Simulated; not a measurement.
# C3H2F2S: one molecule under many settings

Aim: run C3H2F2S under a spread of inputs, and see what each costs and gives.

Program: an electronic-structure code, Gaussian basis. Level of theory: the settings change from run to run. These are calculated values, not measurements.

### 1 The molecule

The geometry comes from an earlier relaxation with PBE0-D4 in a triple-zeta def2 set; it is a stationary point, not always the lowest conformer.

SMILES `FC1=CC(F)S1`, 8 atoms, charge 0, spin multiplicity 1.

Atoms are counted from 1 here; the program's logs count them from 0.

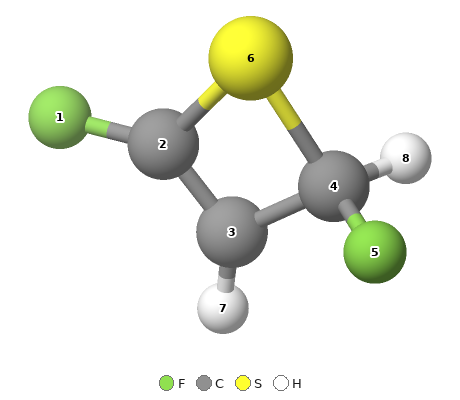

The structure; fluorine green, carbon grey, sulfur yellow, hydrogen white; atoms are numbered from 1 in the order of the file.

### 2 wB97/STO-3G

Options: density fitting with def2-universal-jkfit, a grid of angular degree 11, the search for lower states set to light.

Contents of in.yaml:

```yaml
crystal:
  periodic: [false, false, false]
  atoms:
    - {symbol: F, position_ang: [0.630725, -0.695711, 2.275063]}
    - {symbol: C, position_ang: [0.235387, -0.226190, 1.122006]}
    - {symbol: C, position_ang: [0.624341, -0.464549, -0.127103]}
    - {symbol: C, position_ang: [-0.442538, 0.355340, -0.776507]}
    - {symbol: F, position_ang: [-0.021799, 1.382118, -1.557050]}
    - {symbol: S, position_ang: [-1.108280, 0.882562, 0.887375]}
    - {symbol: H, position_ang: [1.387044, -1.090273, -0.564283]}
    - {symbol: H, position_ang: [-1.212780, -0.200498, -1.315200]}
basis:
  gaussian: {orbitals: STO-3G, fitting: {mean_field: def2-universal-jkfit}, final_grid: {core_spheres: 5, valence_spheres: 4, degree: 11}}
hamiltonian: {xc: {name: wB97}}
scf: {lower_state_search: light}
```

The run is started by

```console
dft run in.yaml --threads 4 --pin off --events-out ev --progress --plain --max-ram 10444MiB
```

Output:

```text
Functional definition: wB97
  name "wB97"
  cite "Chai & Head-Gordon, J. Chem. Phys. 128, 084106 (2008) doi:10.1063/1.2834918"
  cite "Becke, J. Chem. Phys. 107, 8554 (1997) doi:10.1063/1.475007"
  parameter omega = 0.4/bohr
  parameter cx1 = 1.13116
  parameter cx2 = -2.74915
  parameter cx3 = 12.0900
  parameter cx4 = -5.71642
  parameter css1 = -2.55352
  parameter css2 = 11.8926
  parameter css3 = -26.9452
  parameter css4 = 17.0927
  parameter cos1 = 3.99051
  parameter cos2 = -17.0066
  parameter cos3 = 1.07292
  parameter cos4 = 8.88211
  # The coefficients of nought are those of the uniform gas.
  exchange = spin_sum(e_x_unif_sr(omega)*poly(b97_u_x, 1, cx1, cx2, cx3, cx4)) + exact_x_lr(omega)
  correlation = spin_sum(e_c_pw_same_spin*poly(b97_u_same, 1, css1, css2, css3, css4))
      + integral(e_c_pw_opposite_spin*poly(b97_u_opposite, 1, cos1, cos2, cos3, cos4))
543 factors; integrals over basis functions are off by at most 8.7e-3 eV
543 factors; integrals over basis functions are off by at most 3.5e-7 eV
mean field evaluation 1: about -19169.6760 eV, gradient 3.3e1 eV
mean field evaluation 2: about -19171.8408 eV, gradient 2.3e1 eV
mean field evaluation 4: about -19173.2821 eV, gradient 7.3e-1 eV
mean field evaluation 8: about -19173.3120 eV, gradient 2.6e-2 eV
mean field -19173.31200161 eV, -704.6062199216 hartree, gradient 5.1e-5 eV, S^2 0.000000; 0 other end points of the search recorded, 0 dependent functions left out
reference -19173.31199506 eV, -704.6062196807 hartree; 27, 27 occupied and 9, 9 virtual orbitals, 543 factors
Total energy: -19173.31199506 eV, -704.6062196807 hartree
```

Run time: 0.25 s. Hardware: 4 threads of Intel Xeon 6975P-C, shared host.

### 3 PBE0-DH/6-31G*

This run has unrestricted orbitals, coordinates scaled by 0.96, a grid of angular degree 23.

Contents of in.yaml:

```yaml
crystal:
  periodic: [false, false, false]
  atoms:
    - {symbol: F, position_ang: [0.605496, -0.667883, 2.184061]}
    - {symbol: C, position_ang: [0.225971, -0.217143, 1.077126]}
    - {symbol: C, position_ang: [0.599367, -0.445967, -0.122019]}
    - {symbol: C, position_ang: [-0.424837, 0.341127, -0.745447]}
    - {symbol: F, position_ang: [-0.020927, 1.326833, -1.494768]}
    - {symbol: S, position_ang: [-1.063949, 0.847259, 0.851880]}
    - {symbol: H, position_ang: [1.331562, -1.046662, -0.541712]}
    - {symbol: H, position_ang: [-1.164269, -0.192478, -1.262592]}
basis:
  gaussian: {orbitals: "6-31G*", final_grid: {core_spheres: 8, valence_spheres: 7, degree: 23}}
magnetization: {spin_polarized: true, initial_magnetization: 0}
hamiltonian: {xc: {name: PBE0-DH}}
output: {forces: true}
```

The command is unchanged.

Output:

```text
Functional definition: PBE0-DH
  name "PBE0-DH"
  cite "Brémond & Adamo, J. Chem. Phys. 135, 024106 (2011) doi:10.1063/1.3604569"
  cite "Perdew, Burke & Ernzerhof, Phys. Rev. Lett. 77, 3865 (1996) doi:10.1103/PhysRevLett.77.3865"
  parameter a = 1/2
  parameter c = 1/8
  exchange = (1 - a)*pbe_x + a*exact_x
  correlation = (1 - c)*pbe_c + c*(mp2_os + mp2_ss)
917 factors; integrals over basis functions are off by at most 6.9e-4 eV
mean field evaluation 1: about -19389.4215 eV, gradient 2.4e1 eV
mean field evaluation 2: about -19389.4848 eV, gradient 2.4e1 eV
mean field evaluation 4: about -19391.7263 eV, gradient 3.4e0 eV
mean field evaluation 8: about -19391.7869 eV, gradient 8.1e-2 eV
mean field evaluation 16: about -19391.7869 eV, gradient 5.6e-5 eV
mean field -19391.78693003 eV, -712.6350254532 hartree, gradient 6.3e-6 eV, S^2 0.000000; 0 other end points of the search recorded, 0 dependent functions left out
10 core orbitals not correlated: weight in the atoms' cores, before any rotation towards them, 1.000 or more for the frozen orbitals, at most 0.000 for the correlated occupied ones
reference -19391.78693807 eV, -712.6350257488 hartree; 17, 17 occupied and 71, 71 virtual orbitals, 917 factors
second order -27.97727794 eV of doubles, -0.00000000 eV of singles
the calculation of the forces begins
Total energy: -19395.28409781 eV, -712.7635439989 hartree
Atom 0 at     0.605496    -0.667883     2.184061 Å, force     1.039613    -1.212113     3.106285 eV/Å
Atom 1 at     0.225971    -0.217143     1.077126 Å, force    -0.397618     0.379969     1.238657 eV/Å
Atom 2 at     0.599367    -0.445967    -0.122019 Å, force     1.498485    -1.023732    -2.109411 eV/Å
Atom 3 at    -0.424837     0.341127    -0.745447 Å, force    -0.715054    -0.195912    -0.110530 eV/Å
Atom 4 at    -0.020927     1.326833    -1.494768 Å, force     0.877791     2.189483    -1.727746 eV/Å
Atom 5 at    -1.063949     0.847259     0.851880 Å, force    -2.388093     1.911525     1.179945 eV/Å
Atom 6 at     1.331562    -1.046662    -0.541712 Å, force     1.295804    -1.053707    -0.756241 eV/Å
Atom 7 at    -1.164269    -0.192478    -1.262592 Å, force    -1.210929    -0.995513    -0.820958 eV/Å
Dipole moment:     0.014454    -0.295651    -0.124348 e Å
```

It took 1.9 s on 4 threads of Intel Xeon 6975P-C, shared host; peak memory 0.32 GiB.

Largest force 3.493 eV/Å, dipole 1.54 D, ⟨S²⟩ 0.000.

### 4 PBEsol/6-31G*

Set apart from the defaults: charge +1, multiplicity 2.

Contents of in.yaml:

```yaml
crystal:
  periodic: [false, false, false]
  atoms:
    - {symbol: F, position_ang: [0.630725, -0.695711, 2.275063]}
    - {symbol: C, position_ang: [0.235387, -0.226190, 1.122006]}
    - {symbol: C, position_ang: [0.624341, -0.464549, -0.127103]}
    - {symbol: C, position_ang: [-0.442538, 0.355340, -0.776507]}
    - {symbol: F, position_ang: [-0.021799, 1.382118, -1.557050]}
    - {symbol: S, position_ang: [-1.108280, 0.882562, 0.887375]}
    - {symbol: H, position_ang: [1.387044, -1.090273, -0.564283]}
    - {symbol: H, position_ang: [-1.212780, -0.200498, -1.315200]}
basis:
  gaussian: {orbitals: "6-31G*"}
total_charge: 1
magnetization: {spin_polarized: true, initial_magnetization: 1}
hamiltonian: {xc: {name: PBEsol}}
```

Same command.

Output:

```text
Functional definition: PBEsol
  name "PBEsol"
  cite "Perdew et al., Phys. Rev. Lett. 100, 136406 (2008) doi:10.1103/PhysRevLett.100.136406"
  cite "Perdew, Burke & Ernzerhof, Phys. Rev. Lett. 77, 3865 (1996) doi:10.1103/PhysRevLett.77.3865"
  parent pbesol
  exchange = pbesol_x
  correlation = pbesol_c
1039 factors; their error is unknown
mean field evaluation 1: about -19329.0084 eV, gradient 5.3e1 eV
mean field evaluation 2: about -19269.4859 eV, gradient 1.2e2 eV
mean field evaluation 4: about -19340.3969 eV, gradient 1.9e1 eV
mean field evaluation 8: about -19341.8225 eV, gradient 2.3e-1 eV
mean field evaluation 16: about -19341.7277 eV, gradient 2.2e-3 eV
mean field -19341.72766132 eV, -710.7953812598 hartree, gradient 2.6e-5 eV, S^2 0.755255; 1 other end points of the search recorded, 0 dependent functions left out
reference -19341.72768301 eV, -710.7953820566 hartree; 27, 26 occupied and 71, 72 virtual orbitals, 1039 factors
Total energy: -19341.72768301 eV, -710.7953820566 hartree
```

Run time: 0.95 s. Hardware: 4 threads of Intel Xeon 6975P-C, shared host.

⟨S²⟩ 0.755.

### 5 RPA/def2-TZVPD

Options: high accuracy, the search for lower states set to light.

in.yaml: that of step 4 with these lines changed.

```diff
@@ -12,5 +12,6 @@
 basis:
-  gaussian: {orbitals: "6-31G*"}
-total_charge: 1
-magnetization: {spin_polarized: true, initial_magnetization: 1}
-hamiltonian: {xc: {name: PBEsol}}
+  gaussian: {orbitals: def2-TZVPD}
+hamiltonian: {xc: {name: HF}}
+correlation: {method: rpa}
+accuracy: high
+scf: {lower_state_search: light}
```

The command is unchanged.

Output:

```text
Functional definition: HF
  name "HF"
  cite "Fock, Z. Phys. 61, 126 (1930) doi:10.1007/BF01340294"
  parent pbe
  exchange = exact_x
  correlation = 0
4104 factors; integrals over basis functions are off by at most 3.8e-9 eV
mean field evaluation 1: about -19350.5467 eV, gradient 3.6e1 eV
mean field evaluation 2: about -19350.7519 eV, gradient 3.7e1 eV
mean field evaluation 4: about -19353.9254 eV, gradient 4.3e0 eV
mean field evaluation 8: about -19354.0088 eV, gradient 1.8e-1 eV
mean field evaluation 16: about -19354.0092 eV, gradient 2.2e-8 eV
mean field -19354.00915787 eV, -711.2467179331 hartree, gradient 2.2e-8 eV, S^2 0.000000; 0 other end points of the search recorded, 0 dependent functions left out
10 core orbitals not correlated: weight in the atoms' cores, before any rotation towards them, 1.000 or more for the frozen orbitals, at most 0.000 for the correlated occupied ones
reference -19354.00915787 eV, -711.2467179331 hartree; 17, 17 occupied and 228, 228 virtual orbitals, 4104 factors
Total energy: -19389.20876586 eV, -712.5402796676 hartree
```

Run time: 16 s. Hardware: 4 threads of Intel Xeon 6975P-C, shared host; peak memory 2.1 GiB.

### 6 HSE06/def2-SVPD

Options: D3(BJ) dispersion, high accuracy.

in.yaml: that of step 5 with these lines changed.

```diff
@@ -12,6 +12,5 @@
 basis:
-  gaussian: {orbitals: def2-TZVPD}
-hamiltonian: {xc: {name: HF}}
-correlation: {method: rpa}
+  gaussian: {orbitals: def2-SVPD}
+hamiltonian: {xc: {name: HSE06}, dispersion: d3bj}
 accuracy: high
-scf: {lower_state_search: light}
+output: {forces: true}
```

The command is unchanged.

Output:

```text
Functional definition: HSE06
  name "HSE06"
  cite "Heyd, Scuseria & Ernzerhof, J. Chem. Phys. 118, 8207 (2003) doi:10.1063/1.1564060"
  cite "Krukau, Vydrov, Izmaylov & Scuseria, J. Chem. Phys. 125, 224106 (2006) doi:10.1063/1.2404663"
  cite "Heyd & Scuseria, J. Chem. Phys. 120, 7274 (2004) doi:10.1063/1.1668634"
  cite "Ernzerhof & Perdew, J. Chem. Phys. 109, 3313 (1998) doi:10.1063/1.476928"
  cite "Perdew, Burke & Ernzerhof, Phys. Rev. Lett. 77, 3865 (1996) doi:10.1103/PhysRevLett.77.3865"
  parent pbe
  parameter a = 0.25
  parameter omega = 0.11/bohr
  # The whole range is PBE's own exchange, as in plane waves. The composition of these papers is wPBEh.
  exchange = pbe_x - a*pbe_x_sr(omega) + a*exact_x_sr(omega)
  correlation = pbe_c
2954 factors; integrals over basis functions are off by at most 3.6e-9 eV
150 factors; integrals over basis functions are off by at most 1.2e-9 eV
mean field evaluation 1: about -19383.8422 eV, gradient 4.4e1 eV
mean field evaluation 2: about -19377.7766 eV, gradient 6.3e1 eV
mean field evaluation 4: about -19388.1720 eV, gradient 4.3e0 eV
mean field evaluation 8: about -19388.4609 eV, gradient 9.0e-1 eV
mean field evaluation 16: about -19388.4628 eV, gradient 2.6e-4 eV
mean field -19388.46276487 eV, -712.5128646369 hartree, gradient 5.1e-8 eV, S^2 0.000000; 0 other end points of the search recorded, 0 dependent functions left out
the calculation of the forces begins
reference -19388.46276921 eV, -712.5128647963 hartree; 27, 27 occupied and 122, 122 virtual orbitals, 2954 factors
Total energy: -19388.57910835 eV, -712.5171401809 hartree
Atom 0 at     0.630725    -0.695711     2.275063 Å, force    -0.005778     0.007336     0.025897 eV/Å
Atom 1 at     0.235387    -0.226190     1.122006 Å, force     0.061093    -0.089859     0.420348 eV/Å
Atom 2 at     0.624341    -0.464549    -0.127103 Å, force     0.036988     0.008722    -0.288275 eV/Å
Atom 3 at    -0.442538     0.355340    -0.776507 Å, force     0.157739     0.154156    -0.059428 eV/Å
Atom 4 at    -0.021799     1.382118    -1.557050 Å, force     0.000340    -0.003543     0.021935 eV/Å
Atom 5 at    -1.108280     0.882562     0.887375 Å, force    -0.297432     0.263640     0.154764 eV/Å
Atom 6 at     1.387044    -1.090273    -0.564283 Å, force     0.235699    -0.189858    -0.132524 eV/Å
Atom 7 at    -1.212780    -0.200498    -1.315200 Å, force    -0.188650    -0.150593    -0.142717 eV/Å
Dipole moment:    -0.021703    -0.302250    -0.143186 e Å
```

Run time: 4.7 s. Hardware: 4 threads of Intel Xeon 6975P-C, shared host; peak memory 0.75 GiB.

Largest force 0.434 eV/Å, dipole 1.61 D.

(Continued in part 2 of 2.)
